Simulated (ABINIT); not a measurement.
# BaTe (Fm-3m): G0W0 in ABINIT against the k mesh, part 2 of 2

Aim: move the k mesh of a G0W0 run on BaTe (Fm-3m) over a wide range.

ABINIT 10.8.3; PBE and many-body steps on it, plane waves. Known limits of the many-body steps: not at the basis limit; exchange with frozen shells missing; no spin-orbit coupling; coarse k mesh.

So far. Step 4 (Empty states on the mesh, 4×4×4 mesh, 52 bands): On this mesh the gap is 1.541 eV. Step 5 (Screening, 1×1×1 mesh, 48 bands, screening to 106.1 eV): Local fields lower ε∞ by 29 %. On a Γ-centred mesh this coarse the value itself is usually too large, while a short band sum pulls it down.

The database entry behind the starting cell differs from later determinations by our own check (about 0.2 % short), so it need not match the best structure at ambient conditions.

## Step 8: 2×2×2

The self-energy is evaluated for the states that the input lists, and the levels follow from it, in one-shot runs by the linearised quasiparticle equation.

This step: G0W0 on PBE, plane waves, norm-conserving pseudopotentials.

File run.abi:

```
acell 3*1.0 Angstrom
rprim 
  -0.000000000000 3.493000000000 3.493000000000
  3.493000000000 -0.000000000000 3.493000000000
  3.493000000000 3.493000000000 -0.000000000000
ntypat 2
znucl 56 52
natom 2
typat 1 2
xred 
  0.000000000000 0.000000000000 0.000000000000
  0.500000000000 0.500000000000 0.500000000000
pp_dirpath "pseudos"
pseudos "Ba.upf, Te.upf"
ecut 34
ngkpt 2 2 2
nshiftk 1
shiftk 0 0 0
kptopt 1
chksymbreak 0
istwfk *1
occopt 1
irdwfk 1
optdriver 4
nband 48
gwcalctyp 0
ecutsigx 34
symsigma 1
nkptgw 2
kptgw 
  0.0000000000 0.0000000000 0.0000000000
  0.5000000000 0.5000000000 0.0000000000
bdgw 
  11 17
  12 15
ecuteps 3.9
irdscr 1
ppmodel 1
indata_prefix "in"
outdata_prefix "out"
tmpdata_prefix "tmp"
```

Launch:

```bash
OMP_NUM_THREADS=1 mpirun -n 4 abinit run.abi > log
```

Numbers of over 12 decimals in the logs are rounded to 6 here.

The program printed:

```text
.Version 10.8.3 of ABINIT. v10.8.2 released Aug 2026.

 Symmetries : space group Fm -3 m (#225); Bravais cF (face-center cubic)
[... echo of the input left out ...]
== DATASET  1 ==================================================================
-   mpi_nproc: 4, omp_nthreads: 1 (-1 if OMP is not activated)

--- !DatasetInfo
iteration_state: {dtset: 1, }
dimensions: {natom: 2, nkpt: 3, mband: 48, nsppol: 1, nspinor: 1, nspden: 1, mpw: 5577, }
cutoff_energies: {ecut:  34.0, pawecutdg:  -1.0, }
electrons: {nelect:   2.60000000E+01, charge:   0.00000000E+00, occopt:   1.00000000E+00, tsmear:   1.00000000E-02, }

 SIGMA: Calculation of the GW corrections

 Based on a program developped by R.W. Godby, V. Olevano, G. Onida, and L. Reining.
 Incorporated in ABINIT by V. Olevano, G.-M. Rignanese, and M. Torrent.
.Using double precision arithmetic ; gwpc =  8

[... cell and pseudopotentials left out ...]
--------------------------------------------------------------------------------

 ==== K-mesh for the wavefunctions ====
 Number of points in the irreducible wedge :     3
[... list of points left out ...]
 Together with 48 symmetry operations and time-reversal symmetry
 yields     8 points in the full Brillouin Zone.

 ==== Q-mesh for screening function ====
 Number of points in the irreducible wedge :     3
[... list of points left out ...]
 Together with 48 symmetry operations and time-reversal symmetry
 yields     8 points in the full Brillouin Zone.

 vcoul_init : cutoff-mode = AUXILIARY_FUNCTION
 q-points for optical limit:   1
     1)      0.000010    0.000020    0.000030
 setmesh: FFT mesh size selected  =    50x   50x   50
          total number of points  =       125000

 Number of electrons calculated from density =   26.0000; Expected =   26.0000
[...]
number of omega for Sigma on real axis              0
 max omega for Sigma on real axis  [eV]           0.00
 zcut for avoiding poles [eV]                     0.10

 EPSILON^-1 parameters (SCR file):
 dimension of the eps^-1 matrix on file            181
 dimension of the eps^-1 matrix used               181
 number of plane-waves for wavefunctions          5577
 number of bands                                    48
 number of q-points in IBZ                           3
 number of frequencies                               2
 number of real frequencies                          1
 number of imag frequencies                          1

 matrix elements of self-energy operator (all in [eV])

 Perturbative Calculation

--- !SelfEnergy_ee
iteration_state: {dtset: 1, }
kpoint     : [   0.000,    0.000,    0.000, ]
spin       : 1
KS_gap     :    2.952
QP_gap     :    3.965
Delta_QP_KS:    1.014
data: !SigmaeeData |
     Band     E0 <VxcDFT>   SigX SigC(E0)      Z dSigC/dE  Sig(E)    E-E0       E
       11   3.636 -11.650 -14.560   2.328   0.802  -0.246 -12.117  -0.467   3.169
       12   3.636 -11.650 -14.560   2.328   0.802  -0.246 -12.117  -0.467   3.169
       13   3.636 -11.650 -14.560   2.328   0.802  -0.246 -12.117  -0.467   3.169
[...]
--- !SelfEnergy_ee
iteration_state: {dtset: 1, }
kpoint     : [   0.500,    0.500,    0.000, ]
spin       : 1
KS_gap     :    1.914
QP_gap     :    2.984
Delta_QP_KS:    1.070
data: !SigmaeeData |
     Band     E0 <VxcDFT>   SigX SigC(E0)      Z dSigC/dE  Sig(E)    E-E0       E
[...]
14   5.177  -7.544  -3.643  -3.175   0.819  -0.221  -6.949   0.594   5.771
       15   8.114 -10.441  -5.557  -3.274   0.818  -0.223  -9.124   1.318   9.431

== END DATASET(S) ==============================================================
================================================================================

 -outvars: echo values of variables after computation  --------
           etotal      0.0000000000E+00
            nband          48
             nkpt           3
          spgroup         225
 [... the other variables as echoed above ...]

 Calculation completed.
```

Wall time 6.5 s (4 MPI ranks of Arm Neoverse N1, shared host); peak memory 0.68 GiB.

This step gave:

```yaml
g0w0_gap_on_the_points_computed: 2.602 eV
starting_gap_on_the_mesh: 1.541 eV
k_of_the_valence_top: 0, 0, 0
k_of_the_conduction_bottom: 0.5, 0.5, 0
z_at_the_valence_top: 0.802
z_at_the_conduction_bottom: 0.819
least_direct_g0w0_gap_on_the_computed_points: 2.984 eV
```

The gap on the mesh goes from 1.54 eV to 2.60 eV, a correction of +1.06 eV.

## Step 9: Screening, 4×4×4 mesh, 48 bands, screening to 106.1 eV

This step: RPA screening on PBE, plane waves, norm-conserving pseudopotentials.

run.abi, as its differences from that of step 8:

```diff
@@ -15,3 +15,3 @@
 ecut 34
-ngkpt 2 2 2
+ngkpt 4 4 4
 nshiftk 1
@@ -23,17 +23,8 @@
 irdwfk 1
-optdriver 4
+optdriver 3
 nband 48
-gwcalctyp 0
-ecutsigx 34
-symsigma 1
-nkptgw 2
-kptgw 
-  0.0000000000 0.0000000000 0.0000000000
-  0.5000000000 0.5000000000 0.0000000000
-bdgw 
-  11 17
-  12 15
 ecuteps 3.9
-irdscr 1
-ppmodel 1
+inclvkb 2
+awtr 1
+symchi 1
 indata_prefix "in"
```

The program printed:

```text
.Version 10.8.3 of ABINIT. v10.8.2 released Aug 2026.

 Symmetries : space group Fm -3 m (#225); Bravais cF (face-center cubic)
[... echo of the input left out ...]
== DATASET  1 ==================================================================
-   mpi_nproc: 4, omp_nthreads: 1 (-1 if OMP is not activated)

--- !DatasetInfo
iteration_state: {dtset: 1, }
dimensions: {natom: 2, nkpt: 8, mband: 48, nsppol: 1, nspinor: 1, nspden: 1, mpw: 5577, }
cutoff_energies: {ecut:  34.0, pawecutdg:  -1.0, }
[...]
--------------------------------------------------------------------------------
[... chi0 elements left out ...]
 For q-point:  0.000010 0.000020 0.000030
  dielectric constant =   6.2077
  dielectric constant without local fields =   7.3491

  Average fulfillment of the sum rule on Im[epsilon] for q-point    1 :     46.46  [%]
[... wings left out ...]
  q-point number  2        q = ( 0.250000, 0.000000, 0.000000) [r.l.u.]
--------------------------------------------------------------------------------
[... chi0 elements left out ...]
  Average fulfillment of the sum rule on Im[epsilon] for q-point    2 :     63.73  [%]

 [... 6 further q-points ...]
```

Elapsed: 36 s, on 4 MPI ranks; peak memory 0.99 GiB; 2.4 min of CPU time.

This step gave:

```
ε∞ with local fields, on this mesh, along the program's q direction : 6.208
the same without local fields                                       : 7.349
plasma frequency                                                    : 20.51 eV
plane waves in the screening matrix                                 : 181
```

## Step 10: 4×4×4

This step: G0W0 on PBE, plane waves, norm-conserving pseudopotentials.

run.abi, as its differences from that of step 9:

```diff
@@ -23,8 +23,17 @@
 irdwfk 1
-optdriver 3
+optdriver 4
 nband 48
+gwcalctyp 0
+ecutsigx 34
+symsigma 1
+nkptgw 2
+kptgw 
+  0.0000000000 0.0000000000 0.0000000000
+  0.5000000000 0.5000000000 0.0000000000
+bdgw 
+  11 17
+  12 15
 ecuteps 3.9
-inclvkb 2
-awtr 1
-symchi 1
+irdscr 1
+ppmodel 1
 indata_prefix "in"
```

The program printed:

```text
.Version 10.8.3 of ABINIT. v10.8.2 released Aug 2026.

 Symmetries : space group Fm -3 m (#225); Bravais cF (face-center cubic)
[... echo of the input left out ...]
== DATASET  1 ==================================================================
-   mpi_nproc: 4, omp_nthreads: 1 (-1 if OMP is not activated)

--- !DatasetInfo
iteration_state: {dtset: 1, }
dimensions: {natom: 2, nkpt: 8, mband: 48, nsppol: 1, nspinor: 1, nspden: 1, mpw: 5577, }
cutoff_energies: {ecut:  34.0, pawecutdg:  -1.0, }
[...]
Band     E0 <VxcDFT>   SigX SigC(E0)      Z dSigC/dE  Sig(E)    E-E0       E
[...]
14   5.177  -7.660  -4.057  -2.974   0.815  -0.228  -7.148   0.512   5.689
       15   8.114 -10.462  -5.767  -3.230   0.802  -0.247  -9.288   1.174   9.288

== END DATASET(S) ==============================================================
================================================================================

 -outvars: echo values of variables after computation  --------
           etotal      0.0000000000E+00
            nband          48
             nkpt           8
          spgroup         225
 [... the other variables as echoed above ...]

 Calculation completed.
```

The job ended after 11 s (4 MPI ranks; peak memory 0.88 GiB).

This step gave:

- G0W0 gap on the points computed: 2.831 eV
- starting gap on the mesh: 1.541 eV
- k of the valence top: 0, 0, 0
- k of the conduction bottom: 0.5, 0.5, 0
- least direct G0W0 gap on the computed points: 3.236 eV

Against the run before, the gap moves by +0.229 eV.

## Step 11: The runs together

Times are wall times on 4 MPI ranks of Arm Neoverse N1, shared host, good to a factor of about two. A run's time includes the screening step that it read.

```tsv
run	mesh	bands	screening cutoff (eV)	DFT gap (eV)	gap on the mesh (eV)	direct (eV)	ε∞ used	time
1×1×1	1×1×1	48	106.1	2.952	2.813	2.813	27.88	9 s
2×2×2	2×2×2	48	106.1	1.541	2.602	2.984	11.84	13 s
4×4×4	4×4×4	48	106.1	1.541	2.831	3.236	6.21	47 s
```

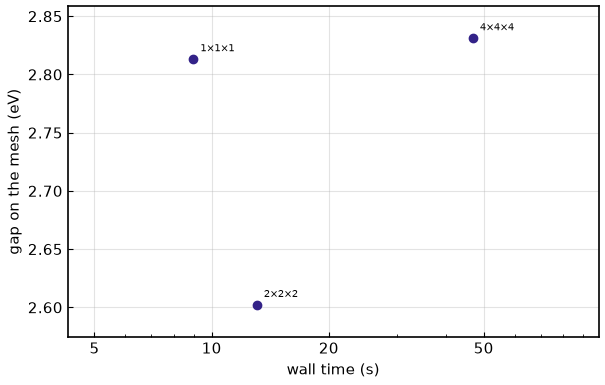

Result against wall time.

## Step 12: Outcome

```yaml
1x1x1: 2.813 eV
2x2x2: 2.602 eV
4x4x4: 2.831 eV
known_limits: not at the basis limit; exchange with frozen shells missing; no spin-orbit coupling; coarse k mesh
```

**Reading.** The setting moved: k mesh. From 1×1×1 to 4×4×4 the gap moves by +0.02 eV, for 5.2 times the time, not steadily: it passes through 2.60 eV. The last step still moves it by +0.229 eV. Bands and screening cutoff are coupled, so a series along one setting does not show full convergence. Bands and cutoff are finite, so the gap is not at the basis limit. The miss can reach some tenths of an eV and take either sign; the mesh is an error of its own. The 1×1×1 mesh is coarse for this cell, which bears on the long-range parts of exchange and screening. The norm-conserving file of at least one element keeps a d shell over frozen s and p shells of the same row. Exchange with those shells is missing from the self-energy, an error of 0.3 to 0.9 eV in cases checked, whose sign depends on which edge lies on those atoms. The many-body steps are scalar-relativistic: spin-orbit coupling is not in them.

[Paths, hosts, dates, memory and timing lines, banners, echoed tables and standing remarks are left out of the program output.]

[Logs are printed without paths, hosts, clocks, repeated set-up lines and the standing remarks that a program may print on its own settings, such as how far it seeks lower states.]

[Runs of the session that timed out or met a known fault of the program may be left out.]

[Hosts, paths, dates, database ids (printed as entryN), source tags and the programs' standing remarks are cut or masked in the printed files.]

[G0W0 gaps are taken among the corrected bands and points alone; a level outside them can change the order at an edge.]

[Where the unnamed code stands beside ABINIT at settings called matched, ABINIT's density can come from a denser mesh and the files from another edition; pairs whose starting gaps differed by over 0.03 eV were left out, so agreement reads better than it is.]
